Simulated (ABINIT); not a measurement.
# Excitons of AlAs (F-43m): kernels and approximations, part 3 of 3

Wanted: excitons and ε₂ of AlAs (F-43m), with cost.

ABINIT 10.8.3; PBE and many-body steps on it, plane waves. Known limits of the many-body steps: not at the basis limit; no spin-orbit coupling; bindings not settled in the k mesh.

So far. Step 8 (Dielectric constant by perturbation theory): The field response gives a mean ε∞ of 9.42, which the model screening below takes as its input. Step 10 (Empty states on the mesh, 6×6×6 mesh, 27 bands): On this mesh the gap is 1.506 eV.

## 12. Empty states on the mesh, 8×8×8 mesh, 27 bands

This step: DFT, PBE, plane waves, norm-conserving pseudopotentials.

File run.abi:

```
acell 3*1.0 Angstrom
rprim 
  0.000000000000 2.830400000000 2.830400000000
  2.830400000000 0.000000000000 2.830400000000
  2.830400000000 2.830400000000 -0.000000000000
ntypat 2
znucl 13 33
natom 2
typat 1 2
xred 
  0.000000000000 0.000000000000 0.000000000000
  0.250000000000 0.250000000000 0.250000000000
pp_dirpath "pseudos"
pseudos "Al.upf, As.upf"
ecut 44
ngkpt 8 8 8
nshiftk 1
shiftk 0.11 0.21 0.31
kptopt 3
chksymbreak 0
iscf -2
irdden 1
istwfk *1
nband 27
nbdbuf 4
tolwfr 1e-09
nstep 60
prtvol 0
indata_prefix "in"
outdata_prefix "out"
tmpdata_prefix "tmp"
```

On the command line:

```console
OMP_NUM_THREADS=1 mpirun -n 8 abinit run.abi > log
```

Numbers of over 12 decimals in the logs are rounded to 6 here.

The log of the run:

```text
.Version 10.8.3 of ABINIT. v10.8.2 released Aug 2026.

 Symmetries : space group F-4 3 m (#216); Bravais cF (face-center cubic)
[... echo of the input left out ...]
== DATASET  1 ==================================================================
-   mpi_nproc: 8, omp_nthreads: 1 (-1 if OMP is not activated)

--- !DatasetInfo
iteration_state: {dtset: 1, }
dimensions: {natom: 2, nkpt: 512, mband: 27, nsppol: 1, nspinor: 1, nspden: 1, mpw: 4286, }
cutoff_energies: {ecut:  44.0, pawecutdg:  -1.0, }
[...]
-1.10116   -0.27302    0.15773    0.16175    0.16251    0.24273    0.31982    0.32183
   0.32252    0.49037    0.49197    0.49506    0.58361    0.58482    0.58932    0.71495
   1.02751    1.02966    1.03633
 prteigrs : prtvol=0 or 1, do not print more k-points.

== END DATASET(S) ==============================================================
================================================================================

 -outvars: echo values of variables after computation  --------
            nband          27
             nkpt         512
          spgroup         216
 [... the other variables as echoed above ...]

 Calculation completed.
```

Run time: 2.1 min. Hardware: 8 MPI ranks of Arm Neoverse V1, shared host; peak memory 1.4 GiB; 17 min of CPU time.

This step gave:

```
gap                                                           : 1.476 eV
k of the valence top                                          : 0.0138, 0.0263, 0.0388
k of the conduction bottom                                    : 0.0138, -0.4737, -0.4612
least direct gap                                              : 2.183 eV
k points computed                                             : 512
lowest point of the top converged band, above the valence top : 11.61 eV
```

On this mesh the gap is 1.476 eV.

## 13. Denser, shifted k mesh (8×8×8)

This step: Bethe-Salpeter equation on PBE with a scissors shift, plane waves, norm-conserving pseudopotentials.

run.abi: that of step 12 with these lines changed.

```diff
@@ -20,10 +20,23 @@
 chksymbreak 0
-iscf -2
+istwfk *1
+occopt 1
+irdwfk 1
+optdriver 99
+bs_calctype 1
+mbpt_sciss 0.478 eV
+bs_loband 11
+nband 17
+bs_exchange_term 1
+bs_coulomb_term 21
+bs_coupling 0
+bs_algorithm 2
+bs_freq_mesh 0 9 0.05 eV
+zcut 0.15 eV
+ecuteps 3
+ecutwfn 22
+inclvkb 2
+mdf_epsinf 9.42
 irdden 1
-istwfk *1
-nband 27
-nbdbuf 4
-tolwfr 1e-09
-nstep 60
-prtvol 0
+bs_haydock_niter 300
+bs_haydock_tol -0.02 0
 indata_prefix "in"
```

The log of the run:

```text
.Version 10.8.3 of ABINIT. v10.8.2 released Aug 2026.

 Symmetries : space group F-4 3 m (#216); Bravais cF (face-center cubic)
[... echo of the input left out ...]
== DATASET  1 ==================================================================
-   mpi_nproc: 8, omp_nthreads: 1 (-1 if OMP is not activated)

--- !DatasetInfo
iteration_state: {dtset: 1, }
dimensions: {natom: 2, nkpt: 512, mband: 17, nsppol: 1, nspinor: 1, nspden: 1, mpw: 1524, }
cutoff_energies: {ecut:  22.0, pawecutdg:  -1.0, }
[...]
0.0500   9.9393   0.0080   9.0416   0.0056   9.8485   0.0076
   0.1000   9.9432   0.0159   9.0444   0.0111   9.8523   0.0153
[...]
0.4000  10.0233   0.0653   9.1003   0.0454   9.9292   0.0625
   0.4500  10.0463   0.0739   9.1163   0.0513   9.9512   0.0708

== END DATASET(S) ==============================================================
================================================================================

 -outvars: echo values of variables after computation  --------
           etotal      0.0000000000E+00
            nband          17
             nkpt         512
          spgroup         216
 [... the other variables as echoed above ...]

 Calculation completed.
```

It took 8.5 min on 8 MPI ranks; peak memory 6.8 GiB; 68 min of CPU time.

This step gave:

```yaml
direct_gap_of_the_transition_levels: 2.661 eV
transitions_in_the_window: 6144
coulomb_term_of_one_mesh_cell: 0.1522 eV
```

The ε₂ has structure finer than the step of the table below, so its rows give means over 0.5 eV, whole bins alone (the curve runs from 0 to 9 eV). Peaks (eV: height): BSE 3.40: 18.7, 4.25: 30.8; no electron-hole interaction 4.65: 31.0; Kohn-Sham, no shift 4.15: 30.9.

Mean over the three Cartesian directions of q; broadening 0.15 eV; transition window only. Limits: finite bands, cutoff and mesh; no spin-orbit coupling; exciton not shown settled in the k mesh. Table of ε₂ by photon energy; means over each step:

```
photon energy (eV)     BSE  no electron-hole interaction  Kohn-Sham, no shift
               0.5  0.0796                        0.0575               0.0832
               1.0   0.179                         0.126                0.189
               1.5   0.335                         0.224                0.375
               2.0   0.703                         0.410                 1.13
               2.5    2.30                          1.21                 2.20
               3.0    6.33                          2.31                 8.89
               3.5    15.5                          9.15                 10.9
               4.0    23.0                          11.2                 25.3
               4.5    22.8                          25.8                 18.4
               5.0    10.5                          17.7                 13.5
               5.5    9.60                          13.5                 12.9
               6.0    8.37                          12.7                 8.79
               6.5    5.76                          8.67                 6.17
               7.0    4.28                          6.07                 4.22
               7.5    3.31                          4.16                 2.94
               8.0    2.59                          2.90                 2.37
               8.5    2.35                          2.37                 1.93
```

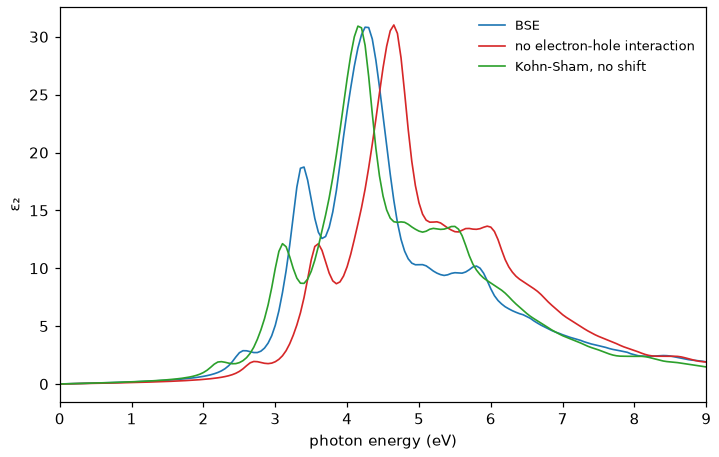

ε₂, plotted against photon energy.

## 14. The runs together

Times are wall times on 8 MPI ranks of Arm Neoverse V1, shared host, good to a factor of about two.

```
                           run   mesh  transitions  broadening (eV)  direct gap (eV)  lowest state (eV)  binding (eV)  mesh cell's term (eV)  tallest peak (eV)  height     time
                      excitons  6×6×6         1944             0.15            2.522              2.333         0.190                  0.189               4.25    40.0     86 s
    triplet (no exchange term)  6×6×6         1944             0.15            2.522              2.325         0.197                  0.189                  -       -     86 s
           beyond Tamm-Dancoff  6×6×6         1296             0.15            2.522              2.330         0.192                  0.189               4.25    37.7  2.3 min
               model screening  6×6×6         1944             0.15            2.522                  -             -                  0.203               4.30    40.9     56 s
        shifted k mesh (6×6×6)  6×6×6         2592             0.15            2.757                  -             -                  0.203               4.30    33.7  1.7 min
denser, shifted k mesh (8×8×8)  8×8×8         6144             0.15            2.661                  -             -                  0.152               4.25    30.8  8.5 min
```

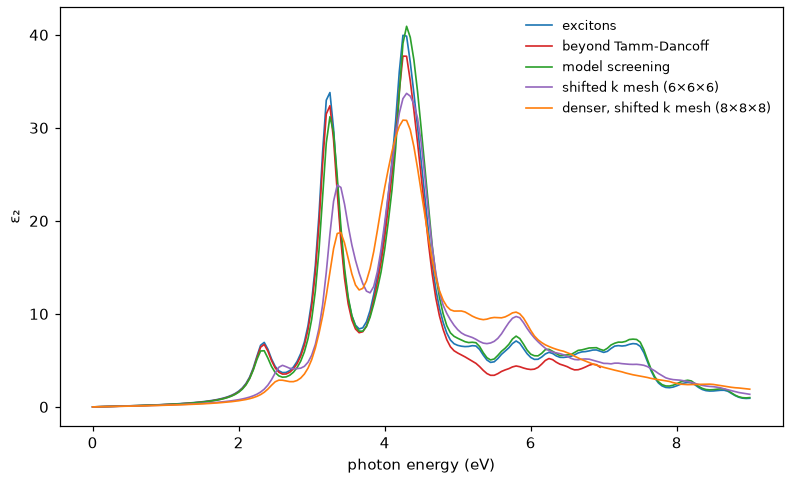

The spectra of the runs.

## 15. Outcome

```
excitons                       : lowest state 2.333 eV (not settled in the k mesh)
triplet (no exchange term)     : lowest state 2.325 eV (not settled in the k mesh)
beyond Tamm-Dancoff            : lowest state 2.330 eV (not settled in the k mesh)
model screening                : tallest peak 4.3 eV
shifted k mesh (6×6×6)         : tallest peak 4.3 eV
denser, shifted k mesh (8×8×8) : tallest peak 4.2 eV
```

In words: On the 6×6×6 mesh the lowest exciton lies at 2.333 eV, 0.190 eV below the direct gap; one cell of the mesh carries a screened Coulomb term of 0.19 eV, so this binding is not shown settled. The rigid shift leaves the direct gap −0.26 eV from the G0W0 value, so all exciton energies with it are off by about as much; bindings are little touched. Triplet (no exchange term), against «excitons (6×6×6)»: the lowest state moves by −0.008 eV (keys changed: bs_exchange_term and bs_freq_mesh). Triplets are dark. Beyond Tamm-Dancoff, against «excitons (6×6×6)»: the lowest state stays within 0.01 eV (keys changed: nband, bs_coupling and bs_freq_mesh). Model screening, against «excitons (6×6×6)»: the tallest peak goes from 4.25 eV to 4.30 eV (keys changed: bs_coulomb_term, bs_algorithm, irdscr, mdf_epsinf, irdden, bs_haydock_niter and bs_haydock_tol). Shifted k mesh (6×6×6), against «model screening (6×6×6)»: the tallest peak stays (keys changed: shiftk, kptopt, nband and ecuteps). Denser, shifted k mesh (8×8×8), against «shifted k mesh (6×6×6)»: the tallest peak goes from 4.30 eV to 4.25 eV (keys changed: ngkpt). For «beyond Tamm-Dancoff» the program prints the energy to 0.01 eV alone, so further digits and smaller shifts mean nothing. A rigid shift treats all transitions alike. In the G0W0 table the openings from the upper filled bands to the empty bands at the same k run from +0.64 to +0.82 eV (median +0.64), where the shift is +0.48 eV, so peaks stand off by such differences. Lines within a few meV of each other can be one level split by numerical noise, or distinct levels. Screening is static and electronic alone, and only transitions inside the band window count. The many-body steps are scalar-relativistic: spin-orbit coupling is not in them.

[Paths, hosts, dates, memory and timing lines, banners, echoed tables and standing remarks are left out of the program output.]

[Logs are printed without paths, hosts, clocks, repeated set-up lines and the standing remarks that a program may print on its own settings, such as how far it seeks lower states.]

[Runs of the session that timed out or met a known fault of the program may be left out.]

[Hosts, paths, dates, database ids (printed as entryN), source tags and the programs' standing remarks are cut or masked in the printed files.]

[G0W0 gaps are taken among the corrected bands and points alone; a level outside them can change the order at an edge.]

[Where the unnamed code stands beside ABINIT at settings called matched, ABINIT's density can come from a denser mesh and the files from another edition; pairs whose starting gaps differed by over 0.03 eV were left out, so agreement reads better than it is.]
